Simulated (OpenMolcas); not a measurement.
**How methods differ on S2O (SMILES O=S=S)**

The species is S2O (3 atoms), meant as a singlet with charge 0. SMILES: `O=S=S`. The coordinates come from a PBE0-D4/def2-TZVP relaxation.

```tsv
atom	x (Å)	y (Å)	z (Å)
O	0.4516	1.2040	0.4932
S	0.5291	-0.2055	0.1489
S	-0.9807	-0.9985	-0.6421
```

Quantity: the dipole moment, in D. The values are calculated.

**What was measured.** NIST CCCBDB gives the dipole moment of the gas as 1.47 D.

```csv
level,kind,program,value (D),computed − measured,CPU time
HF/def2-TZVP,Hartree–Fock,OpenMolcas,1.88,+0.41,11 s
PBE/def2-TZVP,GGA,OpenMolcas,1.34,-0.13,31 s
M06-L/def2-TZVP,meta-GGA,OpenMolcas,1.32,-0.15,40 s
TPSS/def2-TZVP,meta-GGA,OpenMolcas,1.33,-0.14,40 s
r2SCAN/def2-TZVP,meta-GGA,OpenMolcas,1.38,-0.09,41 s
B3LYP/def2-TZVP,global hybrid,OpenMolcas,1.54,+0.07,31 s
M06-2X/def2-TZVP,hybrid meta-GGA,OpenMolcas,1.65,+0.18,36 s
PBE0/def2-TZVP,global hybrid,OpenMolcas,1.49,+0.02,32 s
```

Nearest: PBE0/def2-TZVP (+0.02 D); farthest: HF/def2-TZVP (+0.41 D). The measured dipole is a vibrational average, so differences of a few hundredths of a debye mean little. Computed less measured by kind, in D (of the ab initio rows, those in def2-TZVP): Hartree–Fock +0.41; GGA -0.13; meta-GGA -0.15 to -0.09; global hybrid +0.02 to +0.18. Magnitudes only. Times are those of the runs behind each value, whatever else they computed, on shared processors: orders of magnitude only.

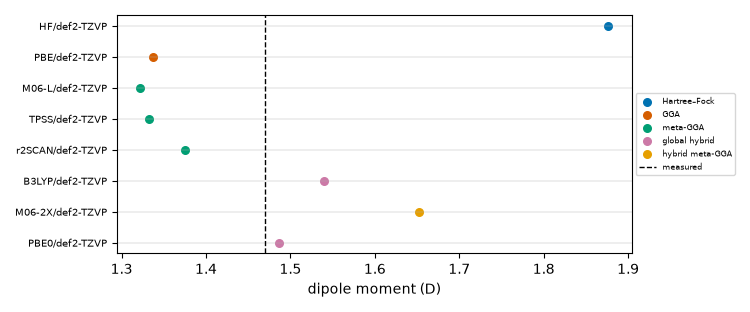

The values of the table, level by level.

Hardware for the timed runs behind this: one thread of Arm Neoverse V1. The hosts were shared with other jobs.
